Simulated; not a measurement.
# Al2O3: debugging inputs

The task, for Al2O3: alter the input in ways that users do by mistake, and trace each outcome to its cause.

Method: DFT LDA, scalar-relativistic, plane waves, PAW for the base; runs at other levels say so in their headings and inputs.

1 further run of the same task is left out (set aside as unsound or not needed). Runs told in other sessions of the task aren't counted.

### Step 1. Starting point

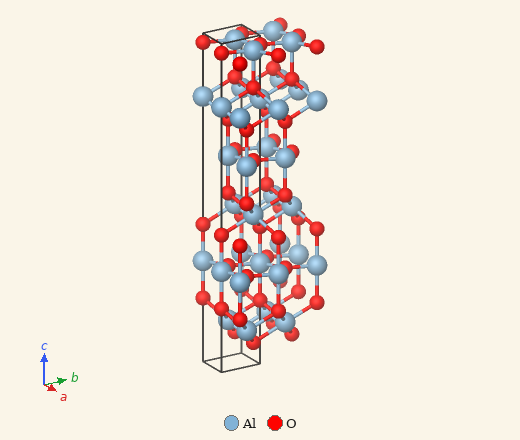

The starting structure, seen slightly off an axis (aluminium light blue, oxygen red). 2×2×1 cells are drawn. The cell drawn here is the conventional one.

Structure file:

```cif
data_structure
_symmetry_space_group_name_H-M 'P 1'
_symmetry_Int_Tables_number 1
_cell_length_a 6.0215
_cell_length_b 6.0215
_cell_length_c 6.0215
_cell_angle_alpha 28.866
_cell_angle_beta 28.866
_cell_angle_gamma 28.866
_cell_volume 45.00
loop_
_atom_site_label
_atom_site_type_symbol
_atom_site_fract_x
_atom_site_fract_y
_atom_site_fract_z
_atom_site_occupancy
Al1 Al 0.80706 0.80706 0.80706 1
Al2 Al 0.30674 0.30674 0.30674 1
O1 O 0.97183 0.97183 0.97183 1
O2 O 0.41788 0.41788 0.41788 1
O3 O 0.19349 0.19349 0.19349 1
```

The structure comes from the Materials Project (structure only); it is used as listed.

### Step 2. The base input

The input, input.yaml:

```yaml
crystal:
  lattice:
    - [1.500843248, 0.8665122532, 5.76671378]
    - [-1.500843248, 0.8665122532, 5.76671378]
    - [0.0, -1.7330245065, 5.76671378]
  atoms:
    - { symbol: Al, position: [0.80706128, 0.80706128, 0.80706128] }
    - { symbol: Al, position: [0.30673961, 0.30673961, 0.30673961] }
    - { symbol: O, position: [0.97182741, 0.97182741, 0.97182741] }
    - { symbol: O, position: [0.41787587, 0.41787587, 0.41787587] }
    - { symbol: O, position: [0.19349481, 0.19349481, 0.19349481] }
basis:
  ecutwfc: 420
kpoints:
  mp_grid: { grid: [12, 12, 12] }
hamiltonian:
  xc: lda
scf:
  occupations: { method: gaussian, width: 0.02 }
output:
  forces: true
  stress: true
  eigenvalues: true
  populations: true
  write_density: true
  write_potential: true
  elf: true
  volumetric_format: npy
```

Its results, from an earlier run: -539.8681 eV/atom at zero smearing, pressure -3.91 GPa, largest force 0.019 eV/Å, gap on the mesh 4.22 eV, in 6 SCF cycles and 23 s.

Besides its fault, a trial may differ from the base in small things (no populations, a cap on cycles, a coarser mesh, a wider smearing) that keep it short.

### Step 3. Trial 1: an altered input

The input, input.yaml:

```yaml
crystal:
  lattice:
    - [1.500843248, 0.8665122532, 5.76671378]
    - [-1.500843248, 0.8665122532, 5.76671378]
    - [0.0, -1.7330245065, 5.76671378]
  atoms:
    - { symbol: Al, position: [0.80706128, 0.80706128, 0.80706128] }
    - { symbol: Al, position: [0.19349481, 0.19349481, 0.19349481] }
    - { symbol: O, position: [0.97182741, 0.97182741, 0.97182741] }
    - { symbol: O, position: [0.41787587, 0.41787587, 0.41787587] }
    - { symbol: O, position: [0.30673961, 0.30673961, 0.30673961] }
basis:
  ecutwfc: 420
kpoints:
  mp_grid: { grid: [12, 12, 12] }
hamiltonian:
  xc: lda
scf:
  occupations: { method: gaussian, width: 0.1 }
  max_iter: 51
output:
  forces: true
  stress: true
  eigenvalues: true
```

Run with:

```console
> dft run input.yaml --threads 1 --pin off --max-ram 2560MiB --backend cpu --events-out ev --progress --plain --runs-dir out
```

Standard output, cut to the lines that bear on the results:

```text
Warning: RAYON_NUM_THREADS=1 ignored (pool sized by the plan → 1); use --threads N
[...]
Pseudopotentials: kind: paw
Pseudopotential: Al, paw, valence charge 3, recommended cutoff 420 eV (normal), Al.paw
Pseudopotential: O, paw, valence charge 6, recommended cutoff 420 eV (normal), O.paw
Functional definition: SPW92
[...]
Crystal: 5 atoms, lattice volume = 44.998 Å³
Basis set: ecut = 420 eV, 841 PW (Γ), FFT grids on a1−a3, a2−a3, a3
Bands: 17, of which v1, the nominal top of the filled ones, is band 12 counted from 1 (11 counted from 0)
Symmetry: 6 space group operations
Space group: R3m (ITA 160), of the structure as read, at distance tolerance 3.6e-5 Å
k-points: 189 of 1728 (time reversal used)
[...]
SCF iter   1: F=—  HF=-2676.267884 eV  |F-HF|=—  |Δ(HF+E_count)|=         —  Δρ=1.87e-2  dr2=2.21e-1  ethr=1.77e-3  ⟨swp⟩=6.7  Hψ=19748  notcnv=0
[...]
SCF iter   7: F=-2676.236393 eV  HF=-2676.236393 eV  |F-HF|=2.96e-8  |Δ(HF+E_count)|=   2.50e-7  Δρ=9.25e-6  dr2=5.81e-8  ethr=4.17e-10  ⟨swp⟩=6.4  Hψ=16830  notcnv=0
[...]
SCF converged after 7 iterations
Free energy (F): -2676.236393 eV
[...]
E sigma→0 (E₀):  -2676.226271 eV
Entropy (-TS):   -0.020243 eV (-4.049 meV/atom)
Fermi energy:    9.542430 eV
[...]
--- Forces (eV/Å), atoms counted from 1 ---
  atom   1  Al     0.00000000     0.00000000   -15.89562656
  atom   2  Al     0.00000000    -0.00000000    15.51822018
  atom   3  O      0.00000000    -0.00000000     0.71022647
  atom   4  O     -0.00000000    -0.00000000     3.92841423
  atom   5  O     -0.00000000     0.00000000    -4.26081104
[...]
--- Stress (GPa, compression-positive) ---
       76.844512       0.000000       0.000000
        0.000000      76.844512       0.000000
       -0.000000       0.000000      74.119424
  P = ⅓ Tr σ = 75.9361 GPa (759.361 kbar)
--- Band table (eV; the first three rows and the last of 189) ---
  k-point 0: bands = ["-13.5589", "-10.3308", "-3.6774", "-1.8840", "2.8464", "2.8464", "3.6928", "5.6876", "5.6876", "5.7734", "9.2106", "9.5404", "9.5404", "11.6916", "14.5234", "14.5234", "16.5490"]
[...]
```

Wall time 16 s (1 thread of Arm Neoverse V1, shared host); peak memory 0.4 GiB.

**Diagnosis.** The run ends without an error, yet its numbers are not those of the crystal and state that were meant. The fault is two atoms' positions swapped. Two unlike atoms sit on each other's sites. It gives an energy at zero smearing 4.62 eV per atom above the sound run's, a pressure of 75.9 GPa against -3.9, a largest force of 15.90 eV/Å against 0.02 and no gap against 4.22 eV. Remedy: the atoms on their own sites.

### Step 4. Trial 2: an altered input

Changes to input.yaml since step 2:

```diff
@@ -10,3 +10,2 @@
     - { symbol: O, position: [0.41787587, 0.41787587, 0.41787587] }
-    - { symbol: O, position: [0.19349481, 0.19349481, 0.19349481] }
 basis:
@@ -18,3 +17,3 @@
 scf:
-  occupations: { method: gaussian, width: 0.02 }
+  occupations: { method: fixed }
 output:
@@ -23,6 +22 @@
   eigenvalues: true
-  populations: true
-  write_density: true
-  write_potential: true
-  elf: true
-  volumetric_format: npy
```

Run with:

```console
> dft run input.yaml --threads 1 --pin off --max-ram 2560MiB --backend cpu --events-out ev --progress --plain --runs-dir out
```

Standard output, cut to the lines that bear on the results:

```text
Warning: RAYON_NUM_THREADS=1 ignored (pool sized by the plan → 1); use --threads N
[...]
Pseudopotentials: kind: paw
Pseudopotential: Al, paw, valence charge 3, recommended cutoff 420 eV (normal), Al.paw
Pseudopotential: O, paw, valence charge 6, recommended cutoff 420 eV (normal), O.paw
Functional definition: SPW92
[...]
Crystal: 4 atoms, lattice volume = 44.998 Å³
Basis set: ecut = 420 eV, 841 PW (Γ), FFT grids on a1−a3, a2−a3, a3
Bands: 13, of which v1, the nominal top of the filled ones, is band 9 counted from 1 (8 counted from 0)
Symmetry: 6 space group operations
Space group: R3m (ITA 160), of the structure as read, at distance tolerance 3.6e-5 Å
k-points: 189 of 1728 (time reversal used)
[...]
SCF iter   1: F=—  HF=-2139.801149 eV  |F-HF|=—  |Δ(HF+E_count)|=         —  Δρ=1.88e-2  dr2=1.43e-1  ethr=1.77e-3  ⟨swp⟩=5.1  Hψ=13324  notcnv=0  defer=370
[...]
SCF iter   7: F=-2139.762727 eV  HF=-2139.762727 eV  |F-HF|=2.90e-8  |Δ(HF+E_count)|=   8.23e-8  Δρ=1.17e-5  dr2=5.81e-8  ethr=5.56e-10  ⟨swp⟩=6.6  Hψ=13671  notcnv=0
[...]
SCF converged after 7 iterations
Free energy (F): -2139.762727 eV
[...]
E sigma→0 (E₀):  -2139.762727 eV
Fermi energy:    9.688629 eV
[...]
--- Forces (eV/Å), atoms counted from 1 ---
  atom   1  Al     0.00000000    -0.00000000     0.46486996
  atom   2  Al     0.00000000     0.00000000    -0.19229016
  atom   3  O      0.00000000    -0.00000000     0.20124263
  atom   4  O     -0.00000000     0.00000000    -0.47366503
[...]
--- Stress (GPa, compression-positive) ---
        0.004554       0.000000       0.000000
        0.000000       0.004554       0.000000
        0.000000       0.000000      -0.822673
  P = ⅓ Tr σ = -0.2712 GPa (-2.712 kbar)
--- Band table (eV; the first three rows and the last of 189) ---
  k-point 0: bands = ["-13.8189", "-11.8097", "-0.5760", "1.5395", "1.5395", "3.0837", "4.0304", "4.0304", "5.2861", "11.1547", "11.9264", "17.2175", "17.5990"]
[...]
```

Run time: 16 s. Hardware: 1 thread of Arm Neoverse V1, shared host; peak memory 0.38 GiB.

What went wrong: The run finishes without an error. The fault is an atom left out of the cell, with fixed occupations. The cell lacks one atom of the formula. What is left is metallic, which fixed occupations cannot describe. It gives a pressure of -0.3 GPa against -3.9, a largest force of 0.47 eV/Å against 0.02 and no gap against 4.22 eV. Remedy: the whole cell, and a smearing where it is needed.

[end of part 1 of 2]
